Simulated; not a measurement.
# Field-gradient calculation of LiH

System: LiH (2 atoms in the cell).
Method: DFT, PBE, PAW with the program's default frozen-core files, scalar-relativistic, no spin polarisation.

The structure derives from an entry of the Crystallography Open Database. It belongs to a series of runs on one base structure; here: z stretched by -3 % at fixed volume, PAW files. Figures and captions count atoms from 1; the log counts them from 0 in places.

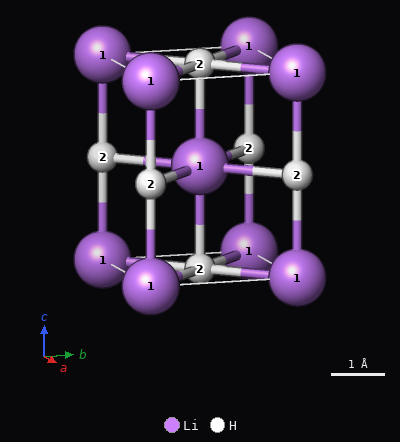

Fig. 1: The structure as given in the input (ball-and-stick view of the cell 2 times as large as that of the calculation, set on its symmetry axes, seen slightly off an axis; atoms are numbered from 1 in the order of the input).

## Input
```yaml
crystal:
  lattice:
    - [0.0, 2.0636910806, 1.971525]
    - [2.0636910806, 0.0, 1.971525]
    - [2.0636910806, 2.0636910806, 0.0]
  atoms:
    - { symbol: Li, position: [0.0, 0.0, 0.0] }
    - { symbol: H, position: [0.5, 0.5, 0.5] }
kpoints:
  mp_grid: { grid: [11, 11, 11] }
scf:
  occupations: { method: fermi_dirac, width: 0.03 }
hamiltonian:
  xc: pbe
  pseudopotentials: { kind: paw }
output:
  forces: true
  stress: true
  eigenvalues: true
  efg: { contact_densities: true }
  write_density: true
  write_potential: true
  elf: true
  volumetric_format: npy
```

Hardware: 1 thread of an x86-64 CPU, shared host.

Run as:
```bash
dft run input.yaml --threads 1 --pin off --max-ram 2048MiB --backend cpu --events-out ev --progress --plain --runs-dir out
```

## Output
```
Engine: dft, x86_64-unknown-linux-gnu
Pseudopotentials: kind: paw
Pseudopotential: Li, paw, valence charge 3, recommended cutoff 420 eV (normal), Li.paw
Pseudopotential: H, paw, valence charge 1, recommended cutoff 420 eV (normal), H.paw
Functional definition: PBE
  parameter kappa = 0.804
  parameter beta = 0.06672455060314922
  exchange = pbe_x(kappa = kappa, mu = beta*pi^2/3)
  correlation = pbe_c(beta = beta)
Crystal: 2 atoms, lattice volume = 16.793 Å³
Basis set: ecut = 420 eV, 331 PW (Γ), exchange–correlation on 40×40×40 points (8 copies of the dense FFT grid, shifted against one another)
Bands: 6, of which v1, the nominal top of the filled ones, is band 2 counted from 1 (1 counted from 0)
Symmetry: 16 space group operations
Space group: I4/mmm (ITA 139), of the structure as read, at distance tolerance 2.6e-5 Å
k-points: 126 of 1331
Non-local potential: Li, projectors of the file, l = 0: 3, l = 1: 2, l = 2: 1
Non-local potential: H, projectors of the file, l = 0: 2, l = 1: 1
PAW form: soft (Blöchl's): semilocal exchange-correlation on the pseudo side does not see the compensation charge
PAW one-centre angular grid: Li, 110 points (default); XC on 64 Gauss nodes
PAW one-centre angular grid: H, 110 points (default); XC on 64 Gauss nodes
Initial density: superposition of atomic densities (neutral atoms: chi_scale 0, normalization atom), corrected by the library's trained network
Initial wavefunctions: pseudopotential atomic-orbital guess
Functional: x = pbe(κ = 0.804, μ = 0.2195149727645171), c = pbe(β = 0.06672455060314922)
SCF iter   1: F=—  HF=-221.383919 eV  |F-HF|=—  |Δ(HF+E_count)|=         —  Δρ=9.01e-4  dr2=6.63e-5  ethr=1.77e-3  ⟨swp⟩=5.0  Hψ=6095  notcnv=0
preconditioner: auto → none  [insulator: Δε(μ)=2.789 eV  Ē_g=13.779 eV  σ=0.030 eV  W_gap=1.00  n_scr=0 (ndim 8)  ℏωp=12.8 eV  f_vac=0.000  D(μ)=0.00/eV (n_scr^D=0)  ε∞_Penn≈1.9]
SCF iter   2: F=—  HF=-221.383950 eV  |F-HF|=—  |Δ(HF+E_count)|=   3.17e-5  Δρ=3.95e-4  dr2=1.17e-5  ethr=1.66e-6  ⟨swp⟩=1.9  Hψ=1875  notcnv=0
SCF iter   3: F=—  HF=-221.383967 eV  |F-HF|=—  |Δ(HF+E_count)|=   1.71e-5  Δρ=5.41e-5  dr2=3.83e-7  ethr=2.92e-7  ⟨swp⟩=2.0  Hψ=882  notcnv=0
iter 4 did not close the SCF: its close was put off for the readings that it lacked (scf_convergence_deferred on its scf_iter line)
SCF iter   4: F=-221.383968 eV  HF=-221.383968 eV  |F-HF|=1.39e-8  |Δ(HF+E_count)|=   5.86e-7  Δρ=1.37e-5  dr2=2.38e-8  ethr=9.58e-9  ⟨swp⟩=2.0  Hψ=882  notcnv=0
iter 5 did not close the SCF: its close was put off for the readings that it lacked (scf_convergence_deferred on its scf_iter line)
SCF iter   5: F=-221.383968 eV  HF=-221.383968 eV  |F-HF|=2.44e-10  |Δ(HF+E_count)|=   8.76e-9  Δρ=2.22e-6  dr2=5.41e-10  ethr=5.96e-10  ⟨swp⟩=1.2  Hψ=793  notcnv=0
SCF iter   6: F=-221.383968 eV  HF=-221.383968 eV  |F-HF|=6.54e-13  |Δ(HF+E_count)|=  9.25e-11  Δρ=8.25e-8  dr2=8.83e-13  ethr=1.35e-11  ⟨swp⟩=3.0  Hψ=2525  notcnv=0
SCF 1 converged in 6 iterations: F = -221.383968 eV  dr2 = 8.83e-13
  greatest PAW one-centre occupation: 1.000 electrons in one spin orbital (limit 2), on the Li atom at site 0 (counted from 0), in its partial waves of l = 0
```

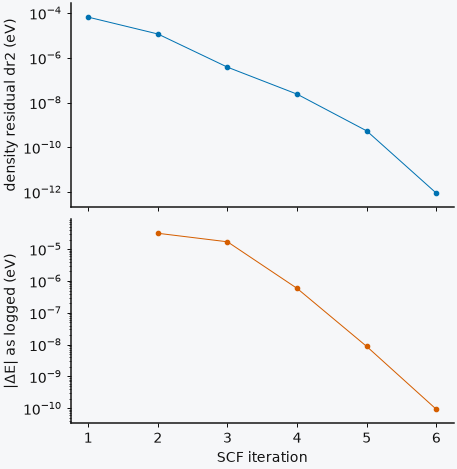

Fig. 2: Convergence of the self-consistent field: density residual dr2 and size of the energy change against the SCF iteration. The residual falls at every step.

```
SCF converged after 6 iterations
Free energy (F): -221.383968 eV
Harris-Foulkes:  -221.383968 eV  (|F-HF|=6.54e-13)
Internal energy: -221.383968 eV  (E = F + TS)
E sigma→0 (E₀):  -221.383968 eV
Fermi energy:    2.076204 eV
--- Per-component energies (eV) ---
  E_band       = -90.968100
  E_kinetic    = 35.675622
  E_local      = -126.250849  (includes V_loc(G=0)·N_el)
  E_nonlocal   = -31.768986
  E_hartree    = 35.340399
  E_xc         = -20.098866
  E_vxc        = -25.941182  (∫ρ·V_xc dr)
  E_paw        = -21.536954  (= ΣΔE_a)
  E_vpaw       = -13.362422  (= ΣTr[D̂ρ^β])
  E_aug_tail   = -0.001080  (compensation charges beyond the density's cutoff)
  E_ewald      = -92.743255
  E_smearing   = -0.000000  (= −TS)
  E_closure    = 0.000000  (closes the sum)
  Σ components = -221.383968   (vs F -221.383968, Δ=0.00e0)
--- Forces (eV/Å), atoms counted from 1 ---
  atom   1  Li    -0.00000000     0.00000000     0.00000000
  atom   2  H      0.00000000     0.00000000    -0.00000000
  max |Σ_I F_I| component: 5.92e-31 eV/Å
--- Stress (GPa, compression-positive) ---
       -2.283339       0.000000       0.000000
        0.000000      -2.283339       0.000000
        0.000000       0.000000       0.556247
  P = ⅓ Tr σ = -1.3368 GPa (-13.368 kbar)
--- PAW observables at the nuclei: V_zz in 10²¹ V/m², potentials from the cell's mean, atoms counted from 1 ---
  atom   1  Li V_zz =    -0.044458   η = 0.0000   by run symmetry: allowed
            electrostatic potential = -162.968012 V   contact ρ = 94.467092 e/Å³
  atom   2  H  V_zz =    +0.075742   η = 0.0000   by run symmetry: allowed
            electrostatic potential = -37.051808 V   contact ρ = 2.813140 e/Å³
--- Band table (eV; the first three rows and the last of 126) ---
  k-point 0: bands = ["-43.7922", "-4.7632", "16.0287", "17.7280", "18.1235", "18.1235"]
  k-point 1: bands = ["-43.7890", "-4.6188", "14.9061", "17.0852", "17.6345", "17.7256"]
  k-point 2: bands = ["-43.7806", "-4.1944", "12.1839", "15.8694", "17.0328", "17.2297"]
  k-point 125: bands = ["-43.7369", "0.6852", "4.0894", "9.6834", "10.8044", "15.0377"]
```

## File rho_z.tsv
```
# z_ang	rho[e/angstrom^3]
# format = dft-planar-average/11
# lattice	0.000000000	2.063691081	1.971525000
# lattice	2.063691081	0.000000000	1.971525000
# lattice	2.063691081	2.063691081	0.000000000
# sites	2
# site	3	0.000000000	0.000000000	0.000000000
# site	1	2.063691081	2.063691081	1.971525000
0.000000	5.322637e-1
0.145925	4.801472e-1
0.291850	3.551623e-1
0.437775	2.257797e-1
0.583700	1.455824e-1
0.729625	1.227644e-1
0.875550	1.336179e-1
1.021475	1.560294e-1
1.167400	1.822450e-1
1.313325	2.062699e-1
1.459250	2.165023e-1
1.605175	2.062699e-1
1.751100	1.822450e-1
1.897025	1.560294e-1
2.042950	1.336179e-1
2.188875	1.227644e-1
2.334800	1.455824e-1
2.480725	2.257797e-1
2.626650	3.551623e-1
2.772575	4.801472e-1
```

## File v_z.tsv
```
# z_ang	v_es[eV]	v_tot[eV]
# format = dft-planar-average/11
# xc	pbe
# density_cutoff_ev	1680
# datasets	Li=:simpson_from_first_knot:soft	H=:simpson_from_first_knot:soft
# lattice	0.000000000	2.063691081	1.971525000
# lattice	2.063691081	0.000000000	1.971525000
# lattice	2.063691081	2.063691081	0.000000000
# sites	2
# site	3	0.000000000	0.000000000	0.000000000
# site	1	2.063691081	2.063691081	1.971525000
0.000000	-2.814044e0	-1.057880e1
0.145925	-2.549439e0	-1.030911e1
0.291850	-1.811364e0	-9.528254e0
0.437775	-7.841736e-1	-8.412456e0
0.583700	3.629116e-1	-7.216504e0
0.729625	1.425180e0	-6.230102e0
0.875550	2.198462e0	-5.668952e0
1.021475	2.244005e0	-5.957317e0
1.167400	1.673134e0	-6.884867e0
1.313325	1.074967e0	-7.698059e0
1.459250	7.734382e-1	-8.053537e0
1.605175	1.074967e0	-7.698059e0
1.751100	1.673134e0	-6.884867e0
1.897025	2.244005e0	-5.957317e0
2.042950	2.198462e0	-5.668952e0
2.188875	1.425180e0	-6.230102e0
2.334800	3.629116e-1	-7.216504e0
2.480725	-7.841736e-1	-8.412456e0
2.626650	-1.811364e0	-9.528254e0
2.772575	-2.549439e0	-1.030911e1
```

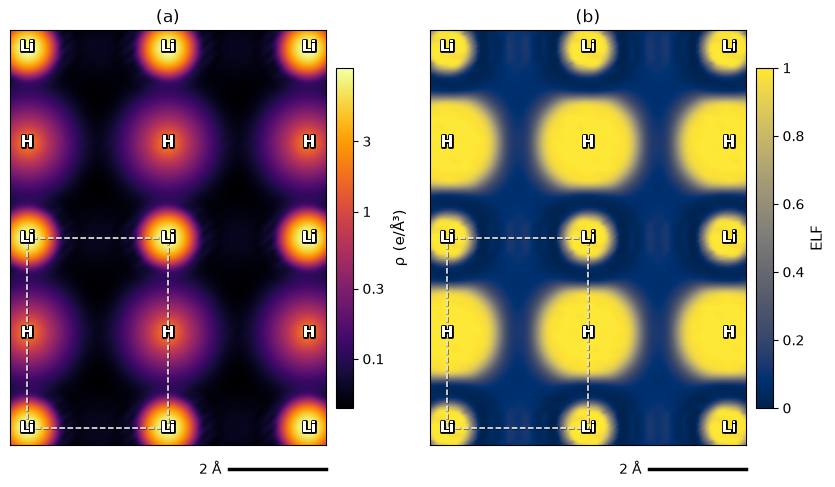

Fig. 3: (a) valence pseudo-density; (b) electron localisation function on the (100) plane of the conventional cell. Atoms in the plane: Li and H. Li–H (1.97 Å): the density is about 0.13 e/Å³ at the midpoint; the ELF climbs to about 1 towards the hydrogen, as it does in any bond to H. Away from the nuclei the density in this plane falls to 0.05 e/Å³ at its lowest. The strong features right at Li lie inside the PAW spheres (semicore, d or f shells) and say nothing about bonding. In a PAW calculation such maps are meaningful between the atoms, not at the nuclei.

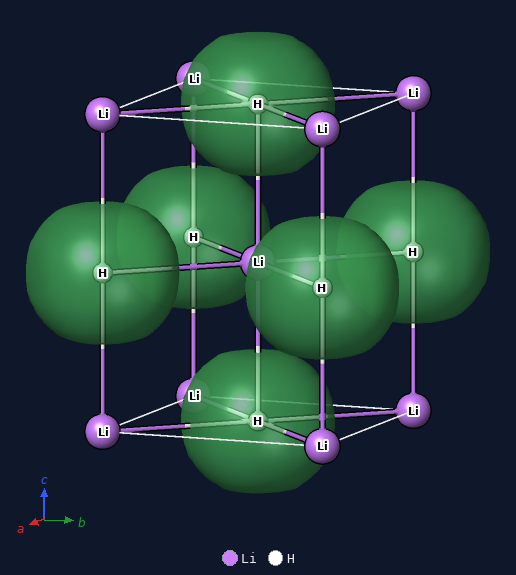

Fig. 4: Isosurface of the ELF at 0.8 (green), seen slightly off an axis. Core shells and regions of very low density are left out. Sticks mark near contacts. The outline is the cell set on symmetry axes. Values along the shortest contacts: Li–H (1.97 Å): the ELF climbs to about 1 towards the hydrogen.

## Summary

- outcome: converged
- space group (tolerance 0.01 Å): I4/mmm (139)
- electrons treated: 4
- free energy: −221.3840 eV
- Fermi energy: 2.076 eV
- gap on the k-point mesh: 2.80 eV
- pressure: −1.34 GPa
- field gradient V_zz (10²¹ V/m²): Li −0.0445, H 0.0757
- largest force (length of the vector): under 0.001 eV/Å
- wall time: 1.6 s
- peak memory: 0.32 GiB
